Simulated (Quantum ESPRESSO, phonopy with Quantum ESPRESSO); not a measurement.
# Grüneisen parameters and expansion of AlAs (F-43m), part 6 of 8

Which modes of AlAs drive its thermal expansion?

Experimental results on record:
- heat capacity C_P per formula unit 45.8 J/mol/K and bulk modulus 77 GPa near room temperature (given in “High-Throughput Prediction of Finite-Temperature Properties using the Quasi-Harmonic Approximation”, 2016, arXiv:1603.06924)

Quantum ESPRESSO 7.5; DFT LDA, scalar-relativistic, plane waves, PseudoDojo norm-conserving pseudopotentials.

So far. Step 8 (Phonons, V/V0 1): No mode is imaginary beyond numerical noise along the path. Step 8 (Phonons, V/V0 1): The time given is that of the 2 pw.x runs on displaced cells behind this step.

**9. Self-consistent run, V/V0 1.015**

A tight ground state at this cell gives the energy of this member; its pressure is the stress at this cutoff, which can carry an offset from the finite basis.

This step: DFT LDA, scalar-relativistic, plane waves, PseudoDojo norm-conserving pseudopotentials (Quantum ESPRESSO 7.5).

System of this step: AlAs. Symmetry: F-43m, No. 216, cubic system. Conventional cell: a = 5.651 Å, b = 5.651 Å, c = 5.651 Å, α = 90.00°, β = 90.00°, γ = 90.00°. Al has 4 As at 2.45 Å nearest. Nearest to As lie 4 Al at 2.45 Å. Farther neighbours are not listed.

scf.in reads:

```
&control
   calculation = 'scf'
   prefix = 'x'
   outdir = './tmp'
   pseudo_dir = './pseudo'
   tprnfor = .true.
   tstress = .true.
/
&system
   ibrav = 0
   nat = 2
   ntyp = 2
   ecutwfc = 80.0
   occupations = 'fixed'
   nbnd = 11
/
&electrons
   conv_thr = 1.0d-12
   mixing_beta = 0.7
   electron_maxstep = 100
/
ATOMIC_SPECIES
 Al     26.9815  Al.upf
 As     74.9216  As.upf
CELL_PARAMETERS angstrom
     0.000000000    2.825315021    2.825315021
     2.825315021    0.000000000    2.825315021
     2.825315021    2.825315021    0.000000000
ATOMIC_POSITIONS crystal
 Al     0.000000000   0.000000000   0.000000000
 As     0.250000000   0.250000000   0.250000000
K_POINTS automatic
 8 8 8 0 0 0
```

Launch:

```bash
$ OMP_NUM_THREADS=1 mpirun -n 8 pw.x -nk 8 -in scf.in > scf.out
```

The program printed:

```text
[banner, memory and clock lines left out]
Program PWSCF v.7.5

     Message from routine setup:
     using ibrav=0 with symmetry is DISCOURAGED, use correct ibrav instead

     G-vector sticks info

     bravais-lattice index     =            0
     lattice parameter (alat)  =       7.5506  a.u.
     unit-cell volume          =     304.3878 (a.u.)^3
     number of atoms/cell      =            2
     number of atomic types    =            2
     number of electrons       =        18.00
[...]
atom    2 type  2   force =     0.00000000    0.00000000   -0.00000000

     Total force =     0.000000     Total SCF correction =     0.000000

     Computing stress (Cartesian axis) and pressure

          total   stress  (Ry/bohr**3)                   (kbar)     P=      -11.53
  -0.00007841  -0.00000000   0.00000000          -11.53       -0.00        0.00
   0.00000000  -0.00007841  -0.00000000            0.00      -11.53       -0.00
   0.00000000  -0.00000000  -0.00007841            0.00       -0.00      -11.53

     XML data file, charge density, pseudopotentials, collected wavefunctions
[key lines of the parts left out:]
!    total energy              =    -216.74421532 Ry
convergence has been achieved in  10 iterations
```

Wall time 4.7 s (8 MPI ranks of Arm Neoverse V1, shared host); 37 s of CPU time.

At this level the gap is 1.34 eV on the k-mesh of the self-consistent run, which can miss the band edges.

**10. Zone-centre response**

In a polar crystal the Born charges and ε∞ give the long-range dipole term that a finite supercell misses. They are those of this k-mesh and were not tested on a denser one; where the gap is small they converge slowly, and the LO modes with them.

ph.in reads:

```
phonons
&inputph
   prefix = 'x'
   outdir = './tmp'
   fildyn = 'x.dyn'
   tr2_ph = 1.0d-18
   epsil = .true.
/
0.000000000 0.000000000 0.000000000
```

scf.in is that of step 9.

Launch:

```bash
$ OMP_NUM_THREADS=1 mpirun -n 8 ph.x -nk 8 -in ph.in > ph.out
```

The program printed:

```text
[banner, memory and clock lines left out]
Program PHONON v.7.5

     ./tmp/x.save/

     IMPORTANT: XC functional enforced from input :
     Exchange-correlation= PW
                           (   1   4   0   0   0   0   0)
     Any further DFT definition will be discarded
     Please, verify this is what you really want

     G-vector sticks info

     Reading collected, re-writing distributed wavefunctions in ./tmp/

     Number and degeneracy of irreps per q-point
       N         xq(1)         xq(2)         xq(3)   N irreps
[...]
freq (    1) =      -0.071524 [THz] =      -2.385777 [cm-1]
     freq (    2) =      -0.071524 [THz] =      -2.385777 [cm-1]
     freq (    3) =      -0.071524 [THz] =      -2.385777 [cm-1]
     freq (    4) =      10.586831 [THz] =     353.138684 [cm-1]
     freq (    5) =      10.586831 [THz] =     353.138684 [cm-1]
     freq (    6) =      10.586831 [THz] =     353.138684 [cm-1]
 **************************************************************************

     Mode symmetry, T_d (-43m)  point group:

     freq (   1-   3) =         -2.4  [cm-1]   --> T_2  G_15 P_4   I+R
     freq (   4-   6) =        353.1  [cm-1]   --> T_2  G_15 P_4   I+R
```

Elapsed: 96 s, on 8 MPI ranks; 13 min of CPU time.

The Born charges sum to zero within 0.086 e; the rest is removed before use. Acoustic frequencies in this log differ from zero by the error of the sum rule, which ph.x does not impose.

**11. A displaced supercell**

One atom (for the harmonic constants) or a pair of atoms (for the cubic ones) is moved by a few hundredths of an ångström; the forces on all atoms give a column of force constants. The threshold is tight because the forces are small.

System of this step: AlAs. The structure is monoclinic, space group Cm (No. 8). The conventional cell has a = 13.841 Å, b = 7.991 Å, c = 7.991 Å, α = 90.00°, β = 125.26°, γ = 90.00°. Nearest to Al lie 4 As at 2.43 to 2.46 Å. Al has 4 As at 2.45 Å nearest. Nearest to Al lie 4 As at 2.45 Å. Nearest to Al lie 4 As at 2.45 Å. Farther neighbours are not listed.

disp-00001.in reads:

```
&control
   calculation = 'scf'
   prefix = 'x'
   outdir = './tmp'
   pseudo_dir = './pseudo'
   tprnfor = .true.
   disk_io = 'none'
/
&system
   ibrav = 0
   nat = 16
   ntyp = 2
   ecutwfc = 80.0
   occupations = 'fixed'
   nbnd = 74
/
&electrons
   conv_thr = 1.0d-11
   mixing_beta = 0.7
   electron_maxstep = 100
/
ATOMIC_SPECIES
 Al     26.9815  Al.upf
 As     74.9216  As.upf
CELL_PARAMETERS angstrom
     0.000000000    5.650630042    5.650630042
     5.650630042    0.000000000    5.650630042
     5.650630042    5.650630042    0.000000000
ATOMIC_POSITIONS crystal
 Al     0.002502754   0.000000000   0.000000000
 Al     0.500000000   0.000000000   0.000000000
 Al     0.000000000   0.500000000   0.000000000
 Al     0.500000000   0.500000000   0.000000000
 Al     0.000000000   0.000000000   0.500000000
 Al     0.500000000   0.000000000   0.500000000
 Al     0.000000000   0.500000000   0.500000000
 Al     0.500000000   0.500000000   0.500000000
 As     0.125000000   0.125000000   0.125000000
 As     0.625000000   0.125000000   0.125000000
 As     0.125000000   0.625000000   0.125000000
 As     0.625000000   0.625000000   0.125000000
 As     0.125000000   0.125000000   0.625000000
 As     0.625000000   0.125000000   0.625000000
 As     0.125000000   0.625000000   0.625000000
 As     0.625000000   0.625000000   0.625000000
K_POINTS automatic
 3 3 3 0 0 0
```

Launch:

```bash
$ OMP_NUM_THREADS=1 mpirun -n 4 pw.x -nk 4 -in disp-00001.in > disp-00001.out
```

The program printed:

```text
[banner, memory and clock lines left out]
Program PWSCF v.7.5

     Message from routine setup:
     using ibrav=0 with symmetry is DISCOURAGED, use correct ibrav instead

     G-vector sticks info

     bravais-lattice index     =            0
     lattice parameter (alat)  =      15.1012  a.u.
     unit-cell volume          =    2435.1023 (a.u.)^3
     number of atoms/cell      =           16
     number of atomic types    =            2
     number of electrons       =       144.00
[...]
atom    1 type  1   force =    -0.00019543   -0.00552160   -0.00552160
     atom    2 type  1   force =     0.00000501    0.00075818    0.00075818
     atom    3 type  1   force =     0.00037415   -0.00054565    0.00038516
[...]
atom   15 type  2   force =    -0.00006164    0.00000648    0.00000648
     atom   16 type  2   force =     0.00006033    0.00000662    0.00000662

     Total force =     0.009569     Total SCF correction =     0.000013
     Message from routine punch:
     Nothing written, as per user request (disk_io='none')
[key lines of the parts left out:]
!    total energy              =   -1733.94688519 Ry
convergence has been achieved in  14 iterations
```

Wall time 6.1 min (4 MPI ranks).

**12. Lattice dynamics at this volume, V/V0 1.015**

This step: DFT LDA, scalar-relativistic, plane waves, PseudoDojo norm-conserving pseudopotentials (phonopy with Quantum ESPRESSO 4.10.0 / 7.5).

Elapsed: 6.1 min, on 8 threads.

No mode is imaginary beyond numerical noise along the path. The highest zone-centre mode (no LO–TO term) moved by -1.7 % for a volume change of +1.5 %.

The time given is that of the 2 pw.x runs on displaced cells behind this step.

**13. Self-consistent run, V/V0 0.985**

A tight ground state at this cell gives the energy of this member; its pressure is the stress at this cutoff, which can carry an offset from the finite basis.

This step: DFT LDA, scalar-relativistic, plane waves, PseudoDojo norm-conserving pseudopotentials (Quantum ESPRESSO 7.5).

System of this step: AlAs. The structure is cubic, space group F-43m (No. 216). The conventional cell has a = 5.594 Å, b = 5.594 Å, c = 5.594 Å, α = 90.00°, β = 90.00°, γ = 90.00°. Al has 4 As at 2.42 Å nearest. As has 4 Al at 2.42 Å nearest. Farther neighbours are not listed.

Edit scf.in of step 10 so:

```diff
@@ -25,5 +25,5 @@
 CELL_PARAMETERS angstrom
-     0.000000000    2.825315021    2.825315021
-     2.825315021    0.000000000    2.825315021
-     2.825315021    2.825315021    0.000000000
+     0.000000000    2.797200569    2.797200569
+     2.797200569    0.000000000    2.797200569
+     2.797200569    2.797200569    0.000000000
 ATOMIC_POSITIONS crystal
```

Launch:

```bash
$ OMP_NUM_THREADS=1 mpirun -n 8 pw.x -nk 8 -in scf.in > scf.out
```

The program printed:

```text
[banner, memory and clock lines left out]
Program PWSCF v.7.5

     Message from routine setup:
     using ibrav=0 with symmetry is DISCOURAGED, use correct ibrav instead

     G-vector sticks info

     bravais-lattice index     =            0
     lattice parameter (alat)  =       7.4755  a.u.
     unit-cell volume          =     295.3911 (a.u.)^3
     number of atoms/cell      =            2
     number of atomic types    =            2
     number of electrons       =        18.00
[...]
atom    2 type  2   force =     0.00000000    0.00000000    0.00000000

     Total force =     0.000000     Total SCF correction =     0.000000

     Computing stress (Cartesian axis) and pressure

          total   stress  (Ry/bohr**3)                   (kbar)     P=       11.13
   0.00007565  -0.00000000   0.00000000           11.13       -0.00        0.00
   0.00000000   0.00007565   0.00000000            0.00       11.13        0.00
   0.00000000   0.00000000   0.00007565            0.00        0.00       11.13

     XML data file, charge density, pseudopotentials, collected wavefunctions
[key lines of the parts left out:]
!    total energy              =    -216.74416209 Ry
convergence has been achieved in  10 iterations
```

It took 5 s on 8 MPI ranks; 40 s of CPU time.

The run ends at a pressure of 1.11 GPa.

**14. Born charges and dielectric tensor**

In a polar crystal the Born charges and ε∞ give the long-range dipole term that a finite supercell misses. They are those of this k-mesh and were not tested on a denser one; where the gap is small they converge slowly, and the LO modes with them.

ph.in is that of step 10.

scf.in is that of step 13.

Launch:

```bash
$ OMP_NUM_THREADS=1 mpirun -n 8 ph.x -nk 8 -in ph.in > ph.out
```

The program printed:

```text
[banner, memory and clock lines left out]
Program PHONON v.7.5

     ./tmp/x.save/

     IMPORTANT: XC functional enforced from input :
     Exchange-correlation= PW
                           (   1   4   0   0   0   0   0)
     Any further DFT definition will be discarded
     Please, verify this is what you really want

     G-vector sticks info

     Reading collected, re-writing distributed wavefunctions in ./tmp/

     Number and degeneracy of irreps per q-point
       N         xq(1)         xq(2)         xq(3)   N irreps
[...]
freq (    1) =       0.050374 [THz] =       1.680310 [cm-1]
     freq (    2) =       0.050374 [THz] =       1.680310 [cm-1]
     freq (    3) =       0.050374 [THz] =       1.680310 [cm-1]
     freq (    4) =      10.960036 [THz] =     365.587433 [cm-1]
     freq (    5) =      10.960036 [THz] =     365.587433 [cm-1]
     freq (    6) =      10.960036 [THz] =     365.587433 [cm-1]
 **************************************************************************

     Mode symmetry, T_d (-43m)  point group:

     freq (   1-   3) =          1.7  [cm-1]   --> T_2  G_15 P_4   I+R
     freq (   4-   6) =        365.6  [cm-1]   --> T_2  G_15 P_4   I+R
```

The job ended after 98 s (8 MPI ranks).

The Born charges sum to zero within 0.083 e; the rest is removed before use. Acoustic frequencies in this log differ from zero by the error of the sum rule, which ph.x does not impose.

**15. A displaced supercell**

One atom (for the harmonic constants) or a pair of atoms (for the cubic ones) is moved by a few hundredths of an ångström; the forces on all atoms give a column of force constants. The threshold is tight because the forces are small.

System of this step: AlAs. It takes space group Cm (No. 8, monoclinic). Conventional cell: a = 13.703 Å, b = 7.912 Å, c = 7.912 Å, α = 90.00°, β = 125.26°, γ = 90.00°. Nearest to Al lie 4 As at 2.41 to 2.44 Å. Al has 4 As at 2.42 Å nearest. Nearest to Al lie 4 As at 2.42 Å. Nearest to Al lie 4 As at 2.42 Å. Farther neighbours are not listed.

Edit disp-00001.in of step 11 so:

```diff
@@ -25,7 +25,7 @@
 CELL_PARAMETERS angstrom
-     0.000000000    5.650630042    5.650630042
-     5.650630042    0.000000000    5.650630042
-     5.650630042    5.650630042    0.000000000
+     0.000000000    5.594401138    5.594401138
+     5.594401138    0.000000000    5.594401138
+     5.594401138    5.594401138    0.000000000
 ATOMIC_POSITIONS crystal
- Al     0.002502754   0.000000000   0.000000000
+ Al     0.002527909   0.000000000   0.000000000
  Al     0.500000000   0.000000000   0.000000000
```

Launch:

```bash
$ OMP_NUM_THREADS=1 mpirun -n 4 pw.x -nk 4 -in disp-00001.in > disp-00001.out
```

The program printed:

```text
[banner, memory and clock lines left out]
Program PWSCF v.7.5

     Message from routine setup:
     using ibrav=0 with symmetry is DISCOURAGED, use correct ibrav instead

     G-vector sticks info

     bravais-lattice index     =            0
     lattice parameter (alat)  =      14.9509  a.u.
     unit-cell volume          =    2363.1289 (a.u.)^3
     number of atoms/cell      =           16
     number of atomic types    =            2
     number of electrons       =       144.00
[...]
atom    1 type  1   force =    -0.00021420   -0.00593327   -0.00593327
     atom    2 type  1   force =     0.00000501    0.00078513    0.00078513
     atom    3 type  1   force =     0.00038668   -0.00054818    0.00039965
[...]
atom   15 type  2   force =    -0.00006006    0.00000644    0.00000644
     atom   16 type  2   force =     0.00006018    0.00000607    0.00000607

     Total force =     0.010346     Total SCF correction =     0.000021
     Message from routine punch:
     Nothing written, as per user request (disk_io='none')
[key lines of the parts left out:]
!    total energy              =   -1733.94636181 Ry
convergence has been achieved in  14 iterations
```

Wall time 5.5 min (4 MPI ranks); 22 min of CPU time.

**16. Lattice dynamics at this volume, V/V0 0.985**

This step: DFT LDA, scalar-relativistic, plane waves, PseudoDojo norm-conserving pseudopotentials (phonopy with Quantum ESPRESSO 4.10.0 / 7.5).

The job ended after 5.5 min (8 threads; 43 min of CPU time).

Phonopy, LO-TO term from ph.x's tensors. The phonon branches at the labelled points (cm⁻¹):

```
    point  branch 1  branch 2  branch 3  branch 4  branch 5  branch 6
        Γ         0         0         0       366       366       400
        X        93        93       216       341       341       396
        U        86       138       206       344       346       382
jump to K        86       138       206       344       346       382
        Γ         0         0         0       366       366       400
        L        68        68       213       356       356       375
        W       114       130       205       343       349       378
        X        93        93       216       341       341       396
```

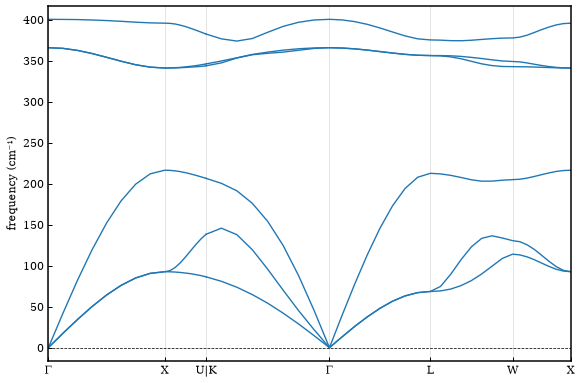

Phonon branches along the path.

No mode is imaginary beyond numerical noise along the path. The highest zone-centre mode (no LO–TO term) moved by +1.8 % for a volume change of -1.5 %.

The time given is that of the 2 pw.x runs on displaced cells behind this step.

**17. Ground state at this cell, V/V0 1.03**

A tight ground state at this cell gives the energy of this member; its pressure is the stress at this cutoff, which can carry an offset from the finite basis.

This step: DFT LDA, scalar-relativistic, plane waves, PseudoDojo norm-conserving pseudopotentials (Quantum ESPRESSO 7.5).

System of this step: AlAs. The structure is cubic, space group F-43m (No. 216). The conventional cell has a = 5.678 Å, b = 5.678 Å, c = 5.678 Å, α = 90.00°, β = 90.00°, γ = 90.00°. Al has 4 As at 2.46 Å nearest. Nearest to As lie 4 Al at 2.46 Å. Farther neighbours are not listed.

Edit scf.in of step 14 so:

```diff
@@ -25,5 +25,5 @@
 CELL_PARAMETERS angstrom
-     0.000000000    2.797200569    2.797200569
-     2.797200569    0.000000000    2.797200569
-     2.797200569    2.797200569    0.000000000
+     0.000000000    2.839164826    2.839164826
+     2.839164826    0.000000000    2.839164826
+     2.839164826    2.839164826    0.000000000
 ATOMIC_POSITIONS crystal
```

Launch:

```bash
$ OMP_NUM_THREADS=1 mpirun -n 8 pw.x -nk 8 -in scf.in > scf.out
```

The program printed:

```text
[banner, memory and clock lines left out]
Program PWSCF v.7.5

     Message from routine setup:
     using ibrav=0 with symmetry is DISCOURAGED, use correct ibrav instead

     G-vector sticks info

     bravais-lattice index     =            0
     lattice parameter (alat)  =       7.5876  a.u.
     unit-cell volume          =     308.8861 (a.u.)^3
     number of atoms/cell      =            2
     number of atomic types    =            2
     number of electrons       =        18.00
[...]
atom    2 type  2   force =    -0.00000000    0.00000000    0.00000000

     Total force =     0.000000     Total SCF correction =     0.000000

     Computing stress (Cartesian axis) and pressure

          total   stress  (Ry/bohr**3)                   (kbar)     P=      -21.57
  -0.00014663   0.00000000  -0.00000000          -21.57        0.00       -0.00
   0.00000000  -0.00014663   0.00000000            0.00      -21.57        0.00
  -0.00000000   0.00000000  -0.00014663           -0.00        0.00      -21.57

     XML data file, charge density, pseudopotentials, collected wavefunctions
[key lines of the parts left out:]
!    total energy              =    -216.74374956 Ry
convergence has been achieved in  10 iterations
```

Run time: 5 s. Hardware: 8 MPI ranks; 40 s of CPU time.

The run ends at a pressure of -2.16 GPa.

**18. Zone-centre response**

In a polar crystal the Born charges and ε∞ give the long-range dipole term that a finite supercell misses. They are those of this k-mesh and were not tested on a denser one; where the gap is small they converge slowly, and the LO modes with them.

ph.in is that of step 14.

scf.in is that of step 17.

Launch:

```bash
$ OMP_NUM_THREADS=1 mpirun -n 8 ph.x -nk 8 -in ph.in > ph.out
```

The program printed:

```text
[banner, memory and clock lines left out]
Program PHONON v.7.5

     ./tmp/x.save/

     IMPORTANT: XC functional enforced from input :
     Exchange-correlation= PW
                           (   1   4   0   0   0   0   0)
     Any further DFT definition will be discarded
     Please, verify this is what you really want

     G-vector sticks info

     Reading collected, re-writing distributed wavefunctions in ./tmp/

     Number and degeneracy of irreps per q-point
       N         xq(1)         xq(2)         xq(3)   N irreps
[...]
freq (    1) =      -0.046469 [THz] =      -1.550052 [cm-1]
     freq (    2) =      -0.046469 [THz] =      -1.550052 [cm-1]
     freq (    3) =      -0.046469 [THz] =      -1.550052 [cm-1]
     freq (    4) =      10.408363 [THz] =     347.185615 [cm-1]
     freq (    5) =      10.408363 [THz] =     347.185615 [cm-1]
     freq (    6) =      10.408363 [THz] =     347.185615 [cm-1]
 **************************************************************************

     Mode symmetry, T_d (-43m)  point group:

     freq (   1-   3) =         -1.6  [cm-1]   --> T_2  G_15 P_4   I+R
     freq (   4-   6) =        347.2  [cm-1]   --> T_2  G_15 P_4   I+R
```

The job ended after 1.7 min (8 MPI ranks).

The Born charges sum to zero within 0.088 e; the rest is removed before use. Acoustic frequencies in this log differ from zero by the error of the sum rule, which ph.x does not impose.

(Part 6 of 8 ends here.)

[Logs are printed without paths, hosts, clocks, repeated set-up lines and the standing remarks that a program may print on its own settings, such as how far it seeks lower states.]

[Hosts, paths, dates, database ids (printed as entryN), source tags and the programs' standing remarks are cut or masked in the printed files.]

[A step with changed settings may run another functional than the one named; its input shows which.]

[Of the runs on displaced cells, only some may be shown.]
